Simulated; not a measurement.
# CaS: X-ray emission and the states behind it

Oldhamite (CaS), cubic, space group Fm3̄m (No. 225), with a = 5.686 Å. Computed with LDA (a plane-wave cutoff of 420 eV and 8 × 8 × 8 k-points); the density of states was taken on 14 × 14 × 14 k-points. Each emission line was made from the density of states around the emitting atom, broadened by 0.8 eV (Gaussian, full width), by the core hole's lifetime and by 0.03 eV more for each eV of depth, for the lifetime of the hole that is left in the band, without transition matrix elements; energies count from the valence-band top, not from the core level.

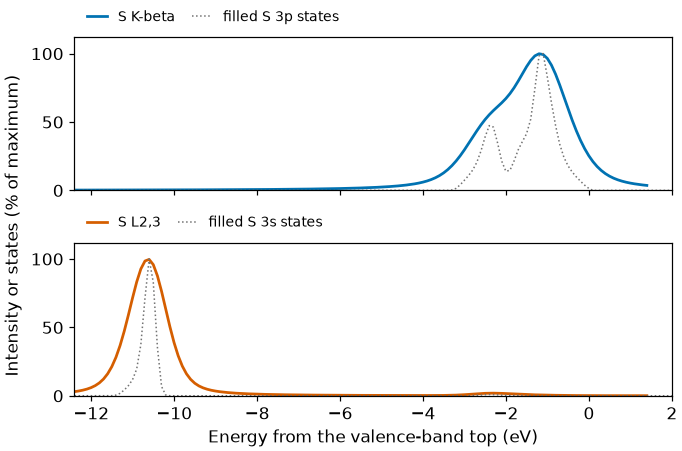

Maxima of at least 15 % of a line's height: S K-beta at −1.2 eV; S L2,3 at −10.6 eV. Each line shows only some of the states around its own atom: S K-beta the p states of S; S L2,3 the s and d states of S (this run's projection holds S 3s alone).

Measured cost: 1.2 s on 4 threads of Intel Xeon Platinum 8375C at 2.90GHz (Ice Lake), shared host (SCF, bands and DOS, LDA, CaS, 2 atoms, k-mesh 8×8×8, cutoff 420 eV, dense mesh 14×14×14).
